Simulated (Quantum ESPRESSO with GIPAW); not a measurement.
# ¹⁹F MAS NMR of CaAlF₅ from first principles

CaAlF₅, monoclinic, space group C2/c (No. 15). GIPAW with PBEsol, as programmed for Quantum ESPRESSO, gave the shielding tensors, after the atoms had been relaxed in the given cell. No reference is used here: the axis counts from the most shielded site, F(3). The spectrum is drawn from the tensors for spinning at 50 kHz in 11.7 T, with lines 2.0 ppm wide; couplings between nuclei are left out.

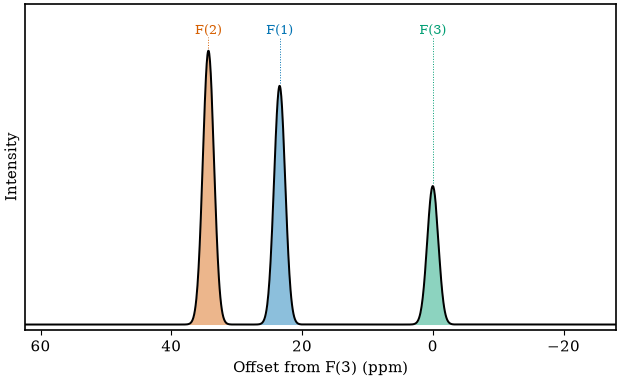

| site | neighbours | atoms in the computed cell | offset (ppm) |
| --- | --- | --- | --- |
| F(2) | one Al and two Ca at 1.82 to 2.34 Å | 4 | 34.3 |
| F(1) | one Al and one Ca at 1.77 to 2.19 Å | 4 | 23.4 |
| F(3) | two Al and one Ca at 1.87 to 2.51 Å | 2 | 0.0 |

The areas stand as 2 : 2 : 1, as the numbers of atoms on the sites do. F(3) is the most shielded site and therefore stands farthest to the right. Spinning sidebands, none over 8 % of the strongest line, lie outside the window.

Measured cost of this study's runs, whether or not they are used above (PBEsol, CaAlF5, 14 atoms, k-mesh 3×3×2, cutoff 55 Ry), all on 4 MPI ranks of Arm Neoverse V1, shared host:

| program | run | wall time |
| --- | --- | --- |
| Quantum ESPRESSO's pw.x | SCF | 67 s |
| Quantum ESPRESSO's gipaw.x | NMR shieldings | 10 min |

Each time is that of one step. Some steps read the files of earlier runs, which need not all be listed here.

[This study's Quantum ESPRESSO runs used a patched development version (8.0dev).]
